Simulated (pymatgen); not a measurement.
# KSc₂F₇ seen with X-rays and with neutrons

KSc₂F₇, orthorhombic, space group Cmmm (No. 65), a = 6.544 Å, b = 10.590 Å and c = 4.048 Å (computed by DFT). The two patterns below are simulations from the same structure, for Co Kα radiation (1.7903 Å) and neutrons of 1.909 Å (without magnetic scattering). The axis Q = 4π sin θ/λ doesn’t depend on the wavelength, so lines of the same planes stand at the same place.

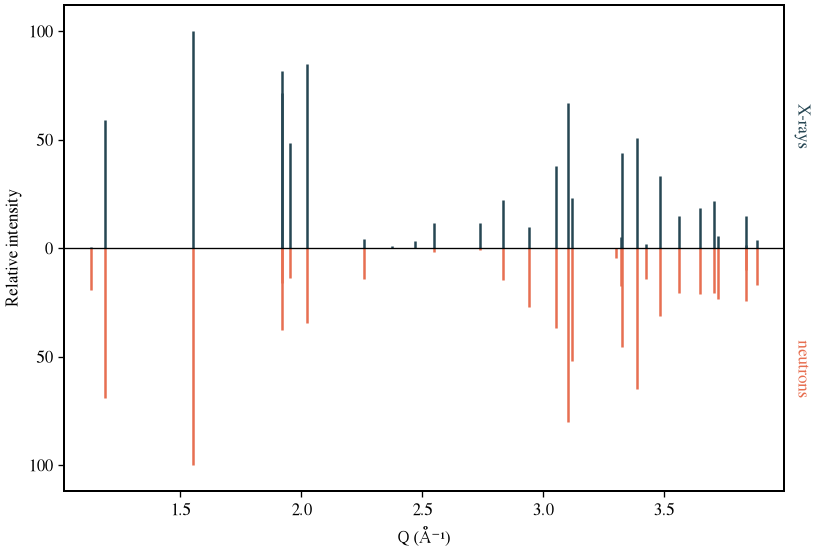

(001), at d = 4.048 Å, is the strongest line with both in the range shown. (150) goes from 23 % with X-rays to 52 % with neutrons. (111) goes from 71 % with X-rays to 16 % with neutrons. X-rays scatter from electrons, so Sc with 21 of them outweighs F with 9, and the atoms' scattering falls off towards high Q. Neutrons scatter from nuclei, without such a fall-off, and with scattering lengths that have nothing to do with the number of electrons: 12.3 fm for Sc, 3.7 fm for K and 5.7 fm for F. The X-ray pattern was computed with B factors of 0.9 to 1.2 Å², the neutron pattern with B factors of 0.8 to 1.1 Å². Both patterns are scaled to their strongest line in the range shown; lines under about 0.5 % are missing. The structure is taken as given: this run doesn't tell whether it is the form that the compound takes at room conditions.

What the underlying runs cost (pymatgen, KSc2F7), all on 1 thread of Arm Neoverse V2, shared host:

| run | wall time |
| --- | --- |
| X-ray powder pattern | 1.8 s |
| neutron powder pattern | 1.9 s |
